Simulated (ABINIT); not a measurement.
Positron calculation, with input and output: TiAu (part 1 of 2)

- system: TiAu (Pmma, 4 atoms in the cell)
- method: Kohn-Sham DFT of a periodic cell, PBE, JTH PAW PBE v2.0, no spin polarisation (ABINIT 10.8.3)

The structure derives from a Materials Project entry.

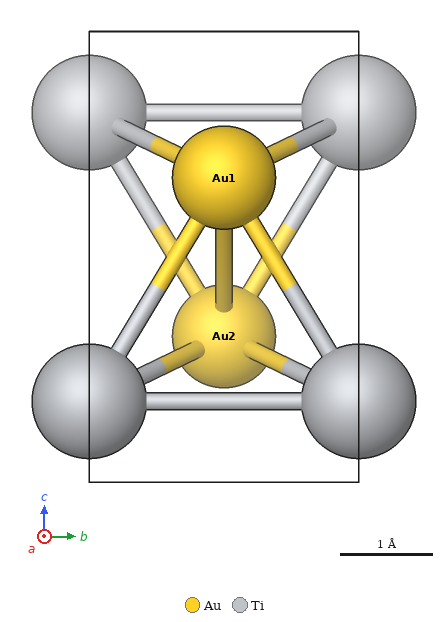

The structure as given in the input (ball-and-stick view of the cell of the calculation, along the a axis; atoms are numbered from 1 in the order of the input). Near neighbours in the crystal (not all of them lie inside the picture): Au has 4 Au at 2.89 to 2.96 Å and 8 Ti at 2.83 to 2.90 Å; Ti has 8 Au at 2.83 to 2.90 Å and 4 Ti at 2.91 to 2.96 Å.

### The input
```
ndtset 2

pp_dirpath "./"
pseudos "Au.GGA_PBE-JTH.xml, Ti.GGA_PBE-JTH.xml"

acell 8.7212209349 5.584508061 9.349444568
rprim
     1.0000000000     0.0000000000     0.0000000000
     0.0000000000     1.0000000000     0.0000000000
     0.0000000000     0.0000000000     1.0000000000
ntypat 2
znucl 79 22
natom 4
typat 1 1 2 2
chkprim 0
chksymtnons 0
tolsym 1.0e-6
xred
            3/4            1/2   0.6758895200
            1/4            1/2   0.3241104800
            3/4            0.0   0.1798094900
            1/4            0.0   0.8201905100

ecut 408.170794 eV
pawecutdg 30.0

ixc 11

nstep 80

iomode 3
prteig 0
prtebands 0
prtwf 0

kptopt1 1
ngkpt1 4 6 4
nshiftk1 1
shiftk1 0.0 0.0 0.0
nband1 28
occopt1 6
tsmear1 0.00499791
tolvrs1 1.0e-10
prtden1 1

positron2 1
ixcpositron2 1
getden2 1
kptopt2 0
nkpt2 1
kpt2 0.0 0.0 0.0
nband2 1
occopt2 2
occ2 1.0
posocc2 1.0
toldfe2 1.0e-7
nline2 10
nnsclo2 2
optforces2 0
optstress2 0
prtden2 0
```

Run as:
```bash
abinit run.abi > log 2>&1
```

### What the program printed
```
.Version 10.8.3 of ABINIT
 DATASET    1 : space group Pm m a (# 51); Bravais oP (primitive ortho.)
================================================================================
 Values of the parameters that define the memory need for DATASET  1.
     intxc =       0    ionmov =       0      iscf =      17    lmnmax =      18
     lnmax =       6     mgfft =      36  mpssoang =       3    mqgrid =    3001
     natom =       4  nloc_mem =       2    nspden =       1   nspinor =       1
    nsppol =       1      nsym =       8    n1xccc =       1    ntypat =       2
    occopt =       6   xclevel =       2
       mpw =        1278          nfft =       23040          nkpt =          36
 PAW method is used; the additional fine FFT grid is defined by:
   mgfftf=        48    nfftf =     64800
================================================================================
================================================================================

 DATASET    2 : space group Pm m a (# 51); Bravais oP (primitive ortho.)
================================================================================
 Values of the parameters that define the memory need for DATASET  2.
     intxc =       0    ionmov =       0      iscf =      17    lmnmax =      18
     lnmax =       6     mgfft =      36  mpssoang =       3    mqgrid =    3001
     natom =       4  nloc_mem =       2    nspden =       1   nspinor =       1
    nsppol =       1      nsym =       8    n1xccc =       1    ntypat =       2
    occopt =       2   xclevel =       2
       mpw =         628          nfft =       23040          nkpt =           1
 PAW method is used; the additional fine FFT grid is defined by:
   mgfftf=        48    nfftf =     64800
================================================================================
================================================================================

--------------------------------------------------------------------------------
------------- Echo of variables that govern the present computation ------------
--------------------------------------------------------------------------------
 -outvars: echo values of preprocessed input variables --------
            acell      8.7212209349E+00  5.5845080610E+00  9.3494445680E+00 Bohr
              amu      1.96966540E+02  4.78800000E+01
          chkprim           0
      chksymtnons           0
             ecut      1.50000000E+01 Hartree
           getden1          0
           getden2          1
              ixc          11
           jdtset        1    2
           kptopt1          1
           kptopt2          0
         kptrlatt        4    0    0      0    6    0      0    0    4
          kptrlen1     3.35070484E+01
          kptrlen2     3.00000000E+01
            natom           4
            nband1         28
            nband2          1
           ndtset           2
            ngfft          32      20      36
          ngfftdg          45      30      48
             nkpt1         36
             nkpt2          1
            nline1          4
            nline2         10
           nnsclo1          0
           nnsclo2          2
            nstep          80
             nsym           8
           ntypat           2
           occopt1          6
           occopt2          2
        optforces1          2
        optforces2          0
        optstress1          1
        optstress2          0
        pawecutdg      3.00000000E+01 Hartree
         positron1          0
         positron2          1
           prtden1          1
           prtden2          0
        prtebands           0
           prteig           0
            prtwf           0
           shiftk1     0.00000000E+00  0.00000000E+00  0.00000000E+00
           shiftk2     5.00000000E-01  5.00000000E-01  5.00000000E-01
          spgroup          51
           toldfe1     0.00000000E+00 Hartree
           toldfe2     1.00000000E-07 Hartree
           tolsym      1.00000000E-06
           tolvrs1     1.00000000E-10
           tolvrs2     0.00000000E+00
           tsmear1     4.99791000E-03 Hartree
           tsmear2     1.00000000E-02 Hartree
            typat      1  1  2  2
           useylm           1
           xangst      3.4613035252E+00  1.4775971990E+00  3.3439721845E+00
                       1.1537678417E+00  1.4775971990E+00  1.6035408121E+00
                       3.4613035252E+00  0.0000000000E+00  8.8960978869E-01
                       1.1537678417E+00  0.0000000000E+00  4.0579032079E+00
            xcart      6.5409157012E+00  2.7922540305E+00  6.3191916013E+00
                       2.1803052337E+00  2.7922540305E+00  3.0302529667E+00
                       6.5409157012E+00  0.0000000000E+00  1.6811188596E+00
                       2.1803052337E+00  0.0000000000E+00  7.6683257084E+00
             xred      7.5000000000E-01  5.0000000000E-01  6.7588952000E-01
                       2.5000000000E-01  5.0000000000E-01  3.2411048000E-01
                       7.5000000000E-01  0.0000000000E+00  1.7980949000E-01
                       2.5000000000E-01  0.0000000000E+00  8.2019051000E-01
            znucl       79.00000   22.00000

================================================================================

 chkinp: Checking input parameters for consistency, jdtset=   1.

 chkinp: Checking input parameters for consistency, jdtset=   2.

================================================================================
== DATASET  1 ==================================================================

--- !DatasetInfo
iteration_state: {dtset: 1, }
dimensions: {natom: 4, nkpt: 36, mband: 28, nsppol: 1, nspinor: 1, nspden: 1, mpw: 1278, }
cutoff_energies: {ecut:  15.0, pawecutdg:  30.0, }
electrons: {nelect:   4.60000000E+01, charge:   0.00000000E+00, occopt:   6.00000000E+00, tsmear:   4.99791000E-03, }
meta: {optdriver: 0, ionmov: 0, optcell: 0, iscf: 17, paral_kgb: 0, }
...

 Exchange-correlation functional for the present dataset will be:
  GGA: Perdew-Burke-Ernzerhof functional - ixc=11
  J.P.Perdew, K.Burke, M.Ernzerhof, PRL 77, 3865 (1996)

 Real(R)+Recip(G) space primitive vectors, cartesian coordinates (Bohr,Bohr^-1):
 R(1)=  8.7212209  0.0000000  0.0000000  G(1)=  0.1146628  0.0000000  0.0000000
 R(2)=  0.0000000  5.5845081  0.0000000  G(2)=  0.0000000  0.1790668  0.0000000
 R(3)=  0.0000000  0.0000000  9.3494446  G(3)=  0.0000000  0.0000000  0.1069582
 Unit cell volume ucvol=  4.5535281E+02 bohr^3
 Angles (23,13,12)=  9.00000000E+01  9.00000000E+01  9.00000000E+01 degrees

 Coarse grid specifications (used for wave-functions):

 getcut: wavevector=  0.0000  0.0000  0.0000  ngfft=  32  20  36
         ecut(hartree)=     15.000   => boxcut(ratio)=   2.05416

 Fine grid specifications (used for densities):

 getcut: wavevector=  0.0000  0.0000  0.0000  ngfft=  45  30  48
         ecut(hartree)=     30.000   => boxcut(ratio)=   2.04621

--- Pseudopotential description ------------------------------------------------
- pspini: atom type   1  psp file is ./Au.GGA_PBE-JTH.xml
 Pseudopotential format is: paw10
 basis_size (lnmax)=  6 (lmn_size= 18), orbitals=   0   0   1   1   2   2
 Spheres core radius: rc_sph= 2.50869560
 Shapefunction is SIN type: shapef(r)=[sin(pi*r/rshp)/(pi*r/rshp)]**2
 Radius for shape functions =  2.26305713
 Compensation charge density is not taken into account in XC energy/potential

- pspini: atom type   2  psp file is ./Ti.GGA_PBE-JTH.xml
 Pseudopotential format is: paw10
 basis_size (lnmax)=  6 (lmn_size= 18), orbitals=   0   0   1   1   2   2
 Spheres core radius: rc_sph= 2.30802695
 Shapefunction is BESSEL type: shapef(r,l)=aa(1,l)*jl(q(1,l)*r)+aa(2,l)*jl(q(2,l)*r)
 Radius for shape functions =  2.01037111
 Compensation charge density is not taken into account in XC energy/potential

   5.58409404E+03                                ecore*ucvol(ha*bohr**3)
--------------------------------------------------------------------------------

================================================================================

--- !BeginCycle
iteration_state: {dtset: 1, }
solver: {iscf: 17, nstep: 80, nline: 4, wfoptalg: 10, }
tolerances: {tolvrs: 1.00E-10, }
...

     iter   Etot(hartree)      deltaE(h)  residm     nres2
 ETOT  1  -183.56105125472    -1.836E+02 7.656E+00 2.553E+01
 ETOT  2  -185.89044364412    -2.329E+00 8.417E-02 2.521E+01
 ETOT  3  -185.66598781396     2.245E-01 6.446E-02 3.450E+00
 ETOT  4  -185.66879415676    -2.806E-03 9.289E-03 1.222E+00
 ETOT  5  -185.66566087050     3.133E-03 7.814E-03 8.192E-01
 ETOT  6  -185.66566402433    -3.154E-06 3.041E-03 1.666E-01
 ETOT  7  -185.66735343383    -1.689E-03 2.100E-03 1.302E-01
 ETOT  8  -185.66732633039     2.710E-05 5.123E-03 8.099E-02
 ETOT  9  -185.66710324393     2.231E-04 9.070E-04 9.494E-03
 ETOT 10  -185.66715448326    -5.124E-05 2.338E-03 1.024E-02
 ETOT 11  -185.66715590900    -1.426E-06 9.368E-04 3.587E-03
 ETOT 12  -185.66715073524     5.174E-06 1.337E-03 4.349E-04
 ETOT 13  -185.66715215058    -1.415E-06 2.174E-03 7.180E-05
 ETOT 14  -185.66715220557    -5.499E-08 4.599E-03 4.313E-05
 ETOT 15  -185.66715229905    -9.348E-08 3.280E-03 2.448E-05
 ETOT 16  -185.66715231149    -1.244E-08 2.629E-03 6.178E-06
 ETOT 17  -185.66715231935    -7.852E-09 1.067E-03 7.108E-07
 ETOT 18  -185.66715232057    -1.224E-09 5.882E-04 1.857E-08
 ETOT 19  -185.66715232180    -1.229E-09 2.137E-04 1.386E-08
 ETOT 20  -185.66715232218    -3.851E-10 1.125E-04 1.006E-08
 ETOT 21  -185.66715232222    -3.894E-11 1.090E-04 1.021E-09
 ETOT 22  -185.66715232227    -4.610E-11 8.358E-05 4.687E-10
 ETOT 23  -185.66715232225     1.569E-11 8.073E-05 1.826E-11

 At SCF step   23       nres2   =  1.83E-11 < tolvrs=  1.00E-10 =>converged.

 Cartesian components of stress tensor (hartree/bohr^3)
  sigma(1 1)= -7.78832105E-05  sigma(3 2)=  0.00000000E+00
  sigma(2 2)=  6.08395216E-05  sigma(3 1)=  0.00000000E+00
  sigma(3 3)= -5.72459166E-05  sigma(2 1)=  0.00000000E+00

--- !ResultsGS
iteration_state: {dtset: 1, }
comment   : Summary of ground state results
lattice_vectors:
- [  8.7212209,   0.0000000,   0.0000000, ]
- [  0.0000000,   5.5845081,   0.0000000, ]
- [  0.0000000,   0.0000000,   9.3494446, ]
lattice_lengths: [   8.72122,    5.58451,    9.34944, ]
lattice_angles: [ 90.000,  90.000,  90.000, ] # degrees, (23, 13, 12)
lattice_volume:   4.5535281E+02
convergence: {deltae:  1.569E-11, res2:  1.826E-11, residm:  8.073E-05, diffor: null, }
etotal    :  -1.85667152E+02
entropy   :   0.00000000E+00
fermie    :   3.03444345E-01
cartesian_stress_tensor: # hartree/bohr^3
- [ -7.78832105E-05,   0.00000000E+00,   0.00000000E+00, ]
- [  0.00000000E+00,   6.08395216E-05,   0.00000000E+00, ]
- [  0.00000000E+00,   0.00000000E+00,  -5.72459166E-05, ]
pressure_GPa:   7.2856E-01
xred      :
- [  7.5000E-01,   5.0000E-01,   6.7589E-01, Au]
- [  2.5000E-01,   5.0000E-01,   3.2411E-01, Au]
- [  7.5000E-01,   0.0000E+00,   1.7981E-01, Ti]
- [  2.5000E-01,   0.0000E+00,   8.2019E-01, Ti]
cartesian_forces: # hartree/bohr
- [  7.76985657E-22,  -5.65035199E-31,   3.89186720E-03, ]
- [ -7.76985657E-22,   5.65035199E-31,  -3.89186720E-03, ]
- [ -0.00000000E+00,  -0.00000000E+00,   5.71006667E-03, ]
- [ -0.00000000E+00,  -0.00000000E+00,  -5.71006667E-03, ]
force_length_stats: {min:   3.89186720E-03, max:   5.71006667E-03, mean:   4.80096694E-03, }
...

 Integrated electronic density in atomic spheres:
 ------------------------------------------------
 Atom  Sphere_radius  Integrated_density
    1        2.50870          9.60053216
    2        2.50870          9.60053216
    3        2.30803         10.10320824
    4        2.30803         10.10320824

================================================================================

 ----iterations are completed or convergence reached----

 Mean square residual over all n,k,spin=   68.407E-08; max=  80.726E-06
 reduced coordinates (array xred) for    4 atoms
       0.750000000000      0.500000000000      0.675889520000
       0.250000000000      0.500000000000      0.324110480000
       0.750000000000      0.000000000000      0.179809490000
       0.250000000000      0.000000000000      0.820190510000
 rms dE/dt=  2.6376E-02; max dE/dt=  5.3386E-02; dE/dt below (all hartree)
    1      -0.000000000000      0.000000000000     -0.036386796693
    2       0.000000000000     -0.000000000000      0.036386796693
    3       0.000000000000      0.000000000000     -0.053385951775
    4       0.000000000000      0.000000000000      0.053385951775

 cartesian coordinates (angstrom) at end:
    1      3.46130352515124     1.47759719899023     3.34397218448601
    2      1.15376784171708     1.47759719899023     1.60354081214398
    3      3.46130352515124     0.00000000000000     0.88960978869241
    4      1.15376784171708     0.00000000000000     4.05790320793758

 cartesian forces (hartree/bohr) at end:
    1      0.00000000000000    -0.00000000000000     0.00389186720431
    2     -0.00000000000000     0.00000000000000    -0.00389186720431
    3     -0.00000000000000    -0.00000000000000     0.00571006666618
    4     -0.00000000000000    -0.00000000000000    -0.00571006666618
 frms,max,avg= 2.8210959E-03 5.7100667E-03   0.000E+00  0.000E+00  0.000E+00 h/b
```

Timing: the ABINIT run behind this (4 atoms in its input) took 70 s of wall time on one thread of Arm Neoverse V2. The host was shared with other jobs, which can slow a run.
